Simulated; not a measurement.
## What SnTe (F-43m) distorts into

Wanted: the energy along a soft mode of SnTe (F-43m) and the structure at the end.

Main program and level: unnamed code; DFT PBEsol, scalar-relativistic, plane waves, PAW; PAW set soft_1.

### Step 1. Set-up

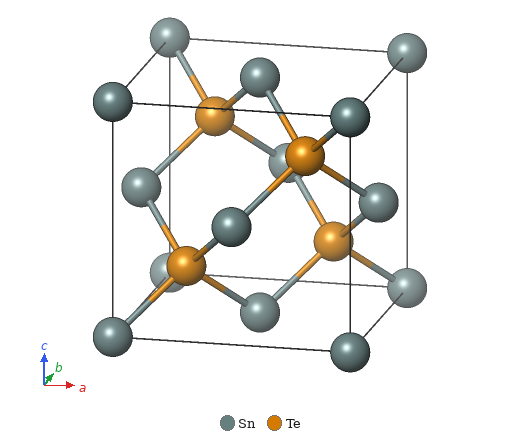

The cell as given, slightly off an axis (tin teal, tellurium orange). This picture shows the conventional cell, with its axes. Bonds to atoms that aren't drawn are left out. Some periodic images of atoms are drawn too.

### Step 2. The dispersion

The cell comes from relaxations at this level that are not shown. Stability and thermal properties need the whole zone. Linear response on a 4×4×4 q mesh gives force constants as far as a supercell of that size would.

input.yaml reads:

```yaml
crystal:
  lattice:
    - [0.0, 3.5416960247, 3.5416960247]
    - [3.5416960247, 0.0, 3.5416960247]
    - [3.5416960247, 3.5416960247, 0.0]
  atoms:
    - { symbol: Sn, position: [0.0, 0.0, 0.0] }
    - { symbol: Te, position: [0.75, 0.75, 0.75] }
kpoints:
  mp_grid: { grid: [12, 12, 12] }
hamiltonian:
  xc: pbesol
  pseudopotentials: { kind: paw, paw: { folder: soft_1 }, xc_functional: pbe }
scf:
  occupations: { method: methfessel_paxton, width: 0.2 }
output:
  eigenvalues: true
phonons:
  method: dfpt
  qmesh: [4, 4, 4]
  temperatures: { t_max: 1000, t_step: 50 }
  qpath:
    path:
      - [[0.0, 0.0, 0.0], [-0.5, -0.5, 0.0], [-0.375, -0.375, 0.25]]
      - [[-0.375, 0.0, 0.375], [0.0, 0.0, 0.0], [0.0, 0.0, 0.5], [-0.5, -0.25, 0.25], [-0.5, -0.5, 0.0]]
    npoints: 10
```

Run with:

```console
$ dft run input.yaml --threads 4 --pin off --max-ram 10240MiB --backend cpu --events-out ev --progress --plain --runs-dir out
```

Numbers of over 12 decimals in the logs are rounded to 6 here.

Output:

```text
Warning: phonons: the dynamical matrix that this run interpolates holds no multipole term above the dipole-dipole one, and a site of this crystal is no centre of inversion, so its interpolated transverse optical and acoustic branches and sound speeds can stay off near Gamma, and the density of states and the thermodynamics with them. What a run solves at a wave vector of phonons.qpoints, Gamma apart, where the deck admits one, is free of this, and under fd what a larger phonons.supercell samples
Engine: dft, x86_64-unknown-linux-gnu
Pseudopotentials: kind: paw
Pseudopotential: Sn, paw, valence charge 14, recommended cutoff 420 eV (normal), soft_1/Sn.paw
Pseudopotential: Te, paw, valence charge 16, recommended cutoff 420 eV (normal), soft_1/Te.paw
Functional definition: PBEsol
  exchange = pbesol_x
  correlation = pbesol_c
Crystal: 2 atoms, lattice volume = 88.851 Å³
Basis set: ecut = 420 eV, 1807 PW (Γ), exchange–correlation on 72×72×72 points (8 copies of the dense FFT grid, shifted against one another)
Bands: 19, of which v1, the nominal top of the filled ones, is band 15 counted from 1 (14 counted from 0)
Symmetry: 24 space group operations
k-points: 72 of 1728 (time reversal used)
Non-local potential: Sn, projectors of the file, l = 0: 2, l = 1: 2, l = 2: 2, l = 3: 1
Non-local potential: Te, projectors of the file, l = 0: 2, l = 1: 2, l = 2: 2, l = 3: 1
PAW form: soft (Blöchl's): semilocal exchange-correlation on the pseudo side does not see the compensation charge
PAW frozen core: Sn, regenerated for the run's functional, and the local potential with it (the file was generated under x = pbe(κ = 0.804, μ = 0.219515), c = pbe(β = 0.066725))
PAW frozen core: Te, regenerated for the run's functional, and the local potential with it (the file was generated under x = pbe(κ = 0.804, μ = 0.219515), c = pbe(β = 0.066725))
PAW one-centre angular grid: Sn, 590 points (default); XC on 64 Gauss nodes
PAW one-centre angular grid: Te, 590 points (default); XC on 64 Gauss nodes
Initial density: superposition of atomic densities (chi_scale 0.1, normalization cell, long waves kept (reshape's long-wave potential 0.00 eV rms))
Initial wavefunctions: pseudopotential atomic-orbital guess
Functional: x = pbesol(κ = 0.804, μ = 0.123457), c = pbesol(β = 0.046)
SCF iter   1: F=—  HF=-12851.340331 eV  |F-HF|=—  |Δ(HF+E_count)|=         —  Δρ=1.17e-2  dr2=2.21e-1  ethr=3.10e-3  ⟨swp⟩=6.8  Hψ=7310  notcnv=0
preconditioner: auto → Kerker (q_TF=auto, 2.277 Å⁻¹)  [metal: Δε(μ)=0.160 eV  Ē_g=8.044 eV  σ=0.200 eV  W_gap=0.49  n_scr=14 (ndim 8)  ℏωp=12.5 eV  f_vac=0.139  D(μ)=0.20/eV (n_scr^D=0)]
SCF iter   2: F=—  HF=-12851.312498 eV  |F-HF|=—  |Δ(HF+E_count)|=   2.78e-2  S|Δr|=    0.00e0  Δρ=7.86e-3  dr2=1.07e-1  ethr=7.36e-4  ⟨swp⟩=1.0  Hψ=1944  notcnv=0
SCF iter   3: F=—  HF=-12851.288902 eV  |F-HF|=—  |Δ(HF+E_count)|=   2.36e-2  S|Δr|=    0.00e0  Δρ=1.68e-3  dr2=5.69e-3  ethr=3.57e-4  ⟨swp⟩=2.0  Hψ=1521  notcnv=0
SCF iter   4: F=—  HF=-12851.291608 eV  |F-HF|=—  |Δ(HF+E_count)|=   2.71e-3  S|Δr|=    0.00e0  Δρ=9.42e-4  dr2=1.55e-3  ethr=1.90e-5  ⟨swp⟩=2.0  Hψ=2088  notcnv=0
SCF iter   5: F=—  HF=-12851.292505 eV  |F-HF|=—  |Δ(HF+E_count)|=   8.97e-4  S|Δr|=    0.00e0  Δρ=4.09e-4  dr2=4.07e-4  ethr=5.18e-6  ⟨swp⟩=2.0  Hψ=2028  notcnv=0
SCF iter   6: F=—  HF=-12851.293196 eV  |F-HF|=—  |Δ(HF+E_count)|=   6.91e-4  S|Δr|=    0.00e0  Δρ=1.49e-4  dr2=2.55e-5  ethr=1.36e-6  ⟨swp⟩=2.0  Hψ=1745  notcnv=0
SCF iter   7: F=—  HF=-12851.293285 eV  |F-HF|=—  |Δ(HF+E_count)|=   8.93e-5  S|Δr|=    0.00e0  Δρ=3.30e-5  dr2=1.79e-6  ethr=8.52e-8  ⟨swp⟩=2.0  Hψ=2109  notcnv=0
SCF iter   8: F=—  HF=-12851.293288 eV  |F-HF|=—  |Δ(HF+E_count)|=   2.24e-6  S|Δr|=    0.00e0  Δρ=1.38e-5  dr2=4.48e-7  ethr=5.97e-9  ⟨swp⟩=3.0  Hψ=2532  notcnv=0
SCF iter   9: F=—  HF=-12851.293289 eV  |F-HF|=—  |Δ(HF+E_count)|=   1.12e-6  S|Δr|=    0.00e0  Δρ=6.52e-6  dr2=1.01e-7  ethr=1.49e-9  ⟨swp⟩=2.4  Hψ=2024  notcnv=0
SCF iter  10: F=—  HF=-12851.293289 eV  |F-HF|=—  |Δ(HF+E_count)|=   8.21e-8  S|Δr|=    0.00e0  Δρ=2.93e-6  dr2=1.34e-8  ethr=3.36e-10  ⟨swp⟩=2.5  Hψ=2252  notcnv=0
SCF iter  11: F=—  HF=-12851.293289 eV  |F-HF|=—  |Δ(HF+E_count)|=   3.46e-8  S|Δr|=    0.00e0  Δρ=7.40e-7  dr2=5.49e-10  ethr=4.47e-11  ⟨swp⟩=2.0  Hψ=1755  notcnv=0
SCF iter  12: F=—  HF=-12851.293289 eV  |F-HF|=—  |Δ(HF+E_count)|=   3.03e-9  S|Δr|=    0.00e0  Δρ=1.40e-7  dr2=1.50e-11  ethr=1.83e-12  ⟨swp⟩=2.1  Hψ=1937  notcnv=0
SCF iter  13: F=-12851.293289 eV  HF=-12851.293289 eV  |F-HF|=0.00e0  |Δ(HF+E_count)|=  1.07e-10  S|Δr|=    0.00e0  Δρ=3.52e-8  dr2=9.24e-13  ethr=1.00e-12  ⟨swp⟩=8.1  Hψ=7294  notcnv=0
SCF 1 converged in 13 iterations: F = -12851.293289 eV  dr2 = 9.24e-13
  greatest PAW one-centre occupation: 0.998 electrons in one spin orbital (limit 2), on the Te atom at site 1 (counted from 0), in its partial waves of l = 2
Initial density: read from a saved state, or passed on in memory by an earlier SCF of this step, an earlier step, the calling program or the single point that the run made first
iter 1 solved again at ethr=2.70e-7 eV; its pass at ethr=3.10e-3 eV (dr2=8.11e-5 eV) is discarded
SCF iter   1: F=—  HF=-12851.293289 eV  |F-HF|=—  |Δ(HF+E_count)|=         —  Δρ=1.04e-6  dr2=6.84e-10  ethr=2.70e-7  ⟨swp⟩=3.4  Hψ=11417  notcnv=0
eigensolver tolerance schedule: the retry pair's looser diagonalisation over-reported the residual by 118519.96 of it (diagonalisation noise at an unbounded share of the residual, at the tolerance the schedule requests for it); recorded, not acted on — ethr = c·dr2/N_el stays at c = 1.0e-1
preconditioner: auto → none  [metal: Δε(μ)=0.094 eV  Ē_g=7.946 eV  σ=0.200 eV  W_gap=0.37  n_scr=14 (ndim 8)  ℏωp=12.5 eV  f_vac=0.182  D(μ)=0.42/eV (n_scr^D=0)]
SCF iter   2: F=—  HF=-12851.293289 eV  |F-HF|=—  |Δ(HF+E_count)|=   2.03e-7  S|Δr|=    0.00e0  Δρ=8.64e-7  dr2=6.26e-10  ethr=2.28e-12  ⟨swp⟩=4.0  Hψ=4294  notcnv=0
SCF iter   3: F=—  HF=-12851.293289 eV  |F-HF|=—  |Δ(HF+E_count)|=  3.49e-10  S|Δr|=    0.00e0  Δρ=4.55e-7  dr2=1.42e-10  ethr=2.09e-12  ⟨swp⟩=2.4  Hψ=2471  notcnv=0
SCF iter   4: F=—  HF=-12851.293289 eV  |F-HF|=—  |Δ(HF+E_count)|=  6.91e-11  S|Δr|=    0.00e0  Δρ=2.93e-7  dr2=5.71e-11  ethr=1.00e-12  ⟨swp⟩=1.0  Hψ=1368  notcnv=0
SCF iter   5: F=—  HF=-12851.293289 eV  |F-HF|=—  |Δ(HF+E_count)|=  3.27e-11  S|Δr|=    0.00e0  Δρ=1.77e-7  dr2=1.99e-11  ethr=1.00e-12  ⟨swp⟩=1.0  Hψ=1368  notcnv=0
SCF iter   6: F=-12851.293289 eV  HF=-12851.293289 eV  |F-HF|=1.09e-11  |Δ(HF+E_count)|=  3.64e-12  S|Δr|=    0.00e0  Δρ=1.04e-7  dr2=6.72e-12  ethr=1.00e-12  ⟨swp⟩=3.9  Hψ=4131  notcnv=0
SCF 2 converged in 6 iterations: F = -12851.293289 eV  dr2 = 6.72e-12
phonons: the bands overlap, so this run is a metal and interpolates without the dipole-dipole term. If the crystal is really an insulator or semiconductor, its LO-TO splitting is missing
NSCF: frozen V_eff on 72 k-points
WARN: eigensolver did not converge in 28 slots of this pass, the one above among them; of largest residual over every band (k=15): 1 band(s) unlocked (lowest unlocked band 18, counted from 0; max residual 5.39e-4 eV among the unlocked bands, 5.39e-4 eV over every band); of lowest unlocked band (k=4): band 18
NSCF: frozen V_eff on 163 k-points
DFPT response loops at q = (0, 0, 0) (fractional): preconditioner auto → none (partly filled bands, converged f_vac=0.182); β = 0.50; Broyden in place of MSR1
NSCF: frozen V_eff on 1872 k-points
DFPT response loops at q = (0, 0, 0.25) (fractional): mixed as the last ones told, above
NSCF: frozen V_eff on 952 k-points
DFPT response loops at q = (0, 0, -0.5) (fractional): mixed as the last ones told, above
NSCF: frozen V_eff on 1020 k-points
DFPT response loops at q = (0, 0.25, 0.25) (fractional): mixed as the last ones told, above
NSCF: frozen V_eff on 3456 k-points
DFPT response loops at q = (0, 0.25, -0.5) (fractional): mixed as the last ones told, above
NSCF: frozen V_eff on 1872 k-points
DFPT response loops at q = (0, 0.25, -0.25) (fractional): mixed as the last ones told, above
NSCF: frozen V_eff on 560 k-points
DFPT response loops at q = (0, -0.5, -0.5) (fractional): mixed as the last ones told, above
NSCF: frozen V_eff on 1020 k-points
DFPT response loops at q = (0.25, -0.5, -0.25) (fractional): mixed as the last ones told, above
SCF converged after 13 iterations
Stability not checked: this state was not tested for a lower state beside it, because cold or Methfessel-Paxton smearing, or corrected tetrahedra, fill the levels in a way that the test cannot read (fill_not_monotonic; see scf.lower_state_search)
Free energy (F): -12851.293289 eV
Harris-Foulkes:  -12851.293289 eV  (|F-HF|=0.00e0)
Internal energy: -12851.294295 eV  (E = F + TS)
E sigma→0 (E₀):  -12851.293541 eV
Entropy (-TS):   0.001006 eV (0.503 meV/atom)
Fermi energy:    5.502435 eV
--- Per-component energies (eV) ---
  E_band       = -470.804284
  E_kinetic    = 338.232066
  E_local      = -3475.636064  (includes V_loc(G=0)·N_el)
  E_nonlocal   = 215.512176
  E_hartree    = 1674.454670
  E_xc         = -245.267321
  E_vxc        = -180.741757  (∫ρ·V_xc dr)
  E_paw        = -8887.655921  (= ΣΔE_a)
  E_vpaw       = -717.080414  (= ΣTr[D̂ρ^β])
  E_aug_tail   = 0.000374  (compensation charges beyond the density's cutoff)
  E_ewald      = -2471.593926
  E_core_change = 0.659651  (= ΣΔE_core)
  E_smearing   = 0.001006  (= −TS)
  E_closure    = 0.000000  (closes the sum)
  Σ components = -12851.293289   (vs F -12851.293289, Δ=0.00e0)
--- Band table (eV; the first three rows and the last of 72) ---
  k-point 0: bands = [... 11 lower, 0.4236, 3.4150, 3.4150, 3.4150, 6.4332, 6.4332, 6.4332, 9.4417]
  k-point 1: bands = [... 11 lower, 0.2390, 3.3644, 3.3644, 3.4805, 6.4767, 6.5163, 6.5163, 9.6924]
  k-point 2: bands = [... 11 lower, -0.2078, 3.2384, 3.2384, 3.5609, 6.7137, 6.7236, 6.7236, 10.2786]
  k-point 71: bands = [... 11 lower, -2.0572, 1.8257, 1.9215, 5.5871, 6.8575, 7.6497, 8.5970, 10.8416]
--- Phonons (Γ-DFPT): 2 representative perturbations + reference (Σ response iterations 6) ---
  ASR residual: 4.931e-5 → 0.000e0 eV/Å²; symmetrization residual: 2.587e-5 eV/Å²
  ASR residual per site (eV/Å²): 4.93e-5 2.55e-5
  Γ frequencies (cm⁻¹): 0.00 0.00 0.00 108.38 108.38 108.38
--- Phonons (arbitrary-q DFPT): 8 irreducible q on the 4×4×4 mesh ---
  q = [0.0000, 0.0000, 0.0000] (star 1, of the zone-centre solve; hermiticity 1.95e-5, symmetrization 1.38e-11): -0.00 -0.00 0.00 108.38 108.38 108.38
  q = [0.0000, 0.0000, 0.2500] (star 8, 2 solved perturbations on 936 of 1728 k-point pairs; hermiticity 9.84e-6, symmetrization 7.88e-12): -15.30 -15.30 33.68 106.62 106.62 118.69
  q = [0.0000, 0.0000, -0.5000] (star 4, 2 solved perturbations on 476 of 1728 k-point pairs; hermiticity 4.20e-6, symmetrization 6.20e-12): -14.69 -14.69 60.33 105.47 105.47 116.39
  q = [0.0000, 0.2500, 0.2500] (star 6, 4 solved perturbations in 1608 linear systems a pass and spin channel, the states on 510 of 1728 k-point pairs; hermiticity 1.43e-5, symmetrization 2.29e-12): -34.68 -34.68 53.75 97.67 97.67 116.30
  q = [0.0000, 0.2500, -0.5000] (star 24, 4 solved perturbations in 5328 linear systems a pass and spin channel, the states on 1728 of 1728 k-point pairs; hermiticity 8.34e-6, symmetrization 6.85e-12): -25.90 -25.65 74.63 94.08 94.79 110.19
  q = [0.0000, 0.2500, -0.2500] (star 12, 4 solved perturbations in 2892 linear systems a pass and spin channel, the states on 936 of 1728 k-point pairs; hermiticity 1.89e-5, symmetrization 1.07e-11): -33.22 -14.71 60.86 98.77 102.70 111.70
  q = [0.0000, -0.5000, -0.5000] (star 3, 4 solved perturbations in 886 linear systems a pass and spin channel, the states on 280 of 1728 k-point pairs; hermiticity 5.76e-6, symmetrization 3.66e-12): -36.09 -36.09 79.35 79.35 88.64 90.47
  q = [0.2500, -0.5000, -0.2500] (star 6, 4 solved perturbations in 1544 linear systems a pass and spin channel, the states on 510 of 1728 k-point pairs; hermiticity 3.69e-6, symmetrization 7.21e-12): -35.58 -8.29 83.35 88.86 91.38 101.37
  sum rule: each row above includes the acoustic sum rule's correction from the zone centre's row sums; it moved no ω² by more than (0.34 cm⁻¹)²
  mesh force constants: q→R imaginary residual 4.57e-18; ASR residual 4.931e-5 → 0.000e0 eV/Å²; symmetrization residual 8.882e-16 eV/Å²
  interpolated dispersion: 62 rows × 6 modes
  density of states and harmonic sums: on the 16×16×16 q-mesh, interpolated from the force constants of a 4×4×4 supercell (no non-analytic term)
  largest difference from the sums on the solved wave vectors: F 4.28e-3 eV, S 5.61e-6 and C_V 1.33e-6 eV/K
  zero-point energy: 0.022943 eV/cell   skipped modes (ω ≤ 0): 291, of them read as no rigid motion or as one in doubt: 288 (2.000e0 modes/cell left out, lowest -37.22 cm⁻¹)   left out of the sums: 3.33e-1 of the cell's modes: C_V's classical limit lies that fraction below 3 k_B per atom; for a crystal, a wire or a layer, F and S can be off by more, and a phonons.interpolated_qmesh denser along its periods is the remedy for the sampling
```

Elapsed: 7.4 min, on 4 threads of Intel Xeon 6975P-C (Granite Rapids), shared host; peak memory 6 GiB.

Reading the cycles: dr2 is the Hartree energy of the density residual (eV), the measure of convergence; HF is the Harris–Foulkes estimate of the energy, which meets the free energy F at convergence.

This step gave:

| Item | Value |
| --- | --- |
| volume per atom | 44.43 Å³ |
| gap on the k-mesh | 0 eV |
| sum-rule residual before enforcement | 4.93e-5 eV/Å² |
| lowest frequency on the path | -37.36 cm⁻¹ |
| point group | -43m |
| highest frequency on the path or at a solved wavevector | 119.6 cm⁻¹ |
| highest optical mode at the zone centre (no LO-TO term) | 108.4 cm⁻¹ |
| lowest optical zone-centre mode | 108.4 cm⁻¹ |
| lowest mode on the q mesh (acoustic modes at Γ apart) | -36.09 cm⁻¹ |

Frequencies (cm⁻¹) solved at each irreducible wavevector; negative means imaginary. Frequencies by wavevector, by row:

| q in reciprocal lattice units | star | mode 1 | mode 2 | mode 3 | mode 4 | mode 5 | mode 6 |
| --- | --- | --- | --- | --- | --- | --- | --- |
| 0 0 0 | 1 | 0 | 0 | 0 | 108.4 | 108.4 | 108.4 |
| 0 0 0.25 | 8 | -15.3 | -15.3 | 33.7 | 106.6 | 106.6 | 118.7 |
| 0 0 -0.5 | 4 | -14.7 | -14.7 | 60.3 | 105.5 | 105.5 | 116.4 |
| 0 0.25 0.25 | 6 | -34.7 | -34.7 | 53.8 | 97.7 | 97.7 | 116.3 |
| 0 0.25 -0.5 | 24 | -25.9 | -25.6 | 74.6 | 94.1 | 94.8 | 110.2 |
| 0 0.25 -0.25 | 12 | -33.2 | -14.7 | 60.9 | 98.8 | 102.7 | 111.7 |
| 0 -0.5 -0.5 | 3 | -36.1 | -36.1 | 79.3 | 79.3 | 88.6 | 90.5 |
| 0.25 -0.5 -0.25 | 6 | -35.6 | -8.3 | 83.3 | 88.9 | 91.4 | 101.4 |

Interpolated from a 4×4×4 q mesh. Phonon branches along the path, in cm⁻¹:

| point | branch 1 | branch 2 | branch 3 | branch 4 | branch 5 | branch 6 |
| --- | --- | --- | --- | --- | --- | --- |
| Γ | 0 | 0 | 0 | 108 | 108 | 108 |
| X | -36 | -36 | 79 | 79 | 89 | 90 |
| U | -29 | -24 | 82 | 90 | 90 | 103 |
| jump to K | -29 | -24 | 82 | 90 | 90 | 103 |
| Γ | 0 | 0 | 0 | 108 | 108 | 108 |
| L | -15 | -15 | 60 | 106 | 106 | 116 |
| W | -36 | -8 | 83 | 89 | 91 | 101 |
| X | -36 | -36 | 79 | 79 | 89 | 90 |

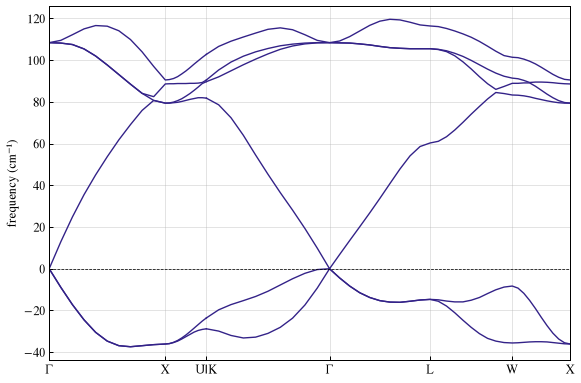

Phonon branches along the path.

Symmetry leaves 8 wavevectors to solve. The lowest mode among them, the acoustic zeros apart, lies at q = (0, -0.5, -0.5) and is imaginary, 36.1i cm⁻¹, so the energy falls along it.

### Step 3. The mode frozen in, largest atomic shift 0 Å

The mode followed lies at q = (0.25, -0.5, -0.25) with frequency 35.6i cm⁻¹, one of the unstable modes though not the softest. At small amplitude the distorted cell has space group no. 121 by a symmetry search on the positions. The undistorted cell that holds it gives the zero of energy on the same k mesh.

System of this step: SnTe. It takes space group F-43m (No. 216, cubic). The conventional cell has a = 7.083 Å, b = 7.083 Å, c = 7.083 Å, α = 90.00°, β = 90.00°, γ = 90.00°. Nearest to Sn lie 4 Te at 3.07 Å. Te has 4 Sn at 3.07 Å nearest. Farther neighbours and most contacts between anions are not listed.

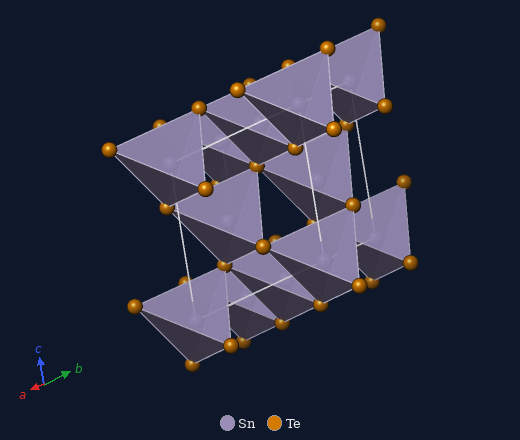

The cell of this step (tin purple, tellurium orange). Some periodic images of atoms are drawn too.

input.yaml, the sections that differ from step 2:

```yaml
crystal:
  lattice:
    - [0.0, 0.0, -7.0833920494]
    - [7.0833920494, 0.0, 0.0]
    - [3.5416960247, -7.0833920494, -3.5416960247]
  atoms:
    - { symbol: Sn, position: [0.75, 0.25, 0.5] }
    - { symbol: Sn, position: [0.25, 0.75, 0.5] }
    - { symbol: Sn, position: [0.5, 0.5, 0.0] }
    - { symbol: Sn, position: [0.0, 0.0, 0.0] }
    - { symbol: Te, position: [0.375, 0.375, 0.75] }
    - { symbol: Te, position: [0.875, 0.875, 0.75] }
    - { symbol: Te, position: [0.125, 0.625, 0.25] }
    - { symbol: Te, position: [0.625, 0.125, 0.25] }
kpoints:
  mp_grid: { grid: [6, 6, 6] }
output:
  forces: true
  stress: true
  eigenvalues: true
# hamiltonian, scf: as in step 2
# phonons: removed
```

Output:

```text
[...]
Crystal: 8 atoms, lattice volume = 355.405 Å³
Basis set: ecut = 420 eV, 7019 PW (Γ), exchange–correlation on 96×96×120 points (8 copies of the dense FFT grid, shifted against one another)
Bands: 72, of which v1, the nominal top of the filled ones, is band 60 counted from 1 (59 counted from 0)
Symmetry: 32 space group operations
[...]
k-point 0: bands = [... 56 lower, 3.4143, 4.7478, 5.4387, 5.5864, 5.5864, 6.4329, 6.4330, 6.4330, ... 8 higher]
  k-point 1: bands = [... 56 lower, 3.6488, 4.7489, 5.3547, 5.3547, 5.4862, 6.2723, 6.2773, 6.2773, ... 8 higher]
  k-point 2: bands = [... 56 lower, 4.1413, 4.7281, 4.9424, 4.9424, 5.5823, 5.6711, 5.6711, 5.9596, ... 8 higher]
  k-point 29: bands = [... 56 lower, 3.7898, 3.7898, 4.3345, 4.3345, 7.2329, 7.2329, 7.2384, 7.2384, ... 8 higher]
[key lines of the parts left out:]
SCF converged after 10 iterations
Free energy (F): -51405.175562 eV
Fermi energy:    5.501900 eV
P = ⅓ Tr σ = -0.0048 GPa (-0.048 kbar)
```

Elapsed: 8 s, on 4 threads; peak memory 1.1 GiB; 31 s of CPU time.

Numbers from this step:

- pressure: -0.004831 GPa
- energy from the undistorted cell: 0 meV/atom

The run ends at a pressure of 0.00 GPa.

[end of part 1 of 3]

[Logs are printed without paths, hosts, clocks, repeated set-up lines and the standing remarks that a program may print on its own settings, such as how far it seeks lower states.]

[Hosts, paths, dates, database ids (printed as entryN), source tags and the programs' standing remarks are cut or masked in the printed files.]
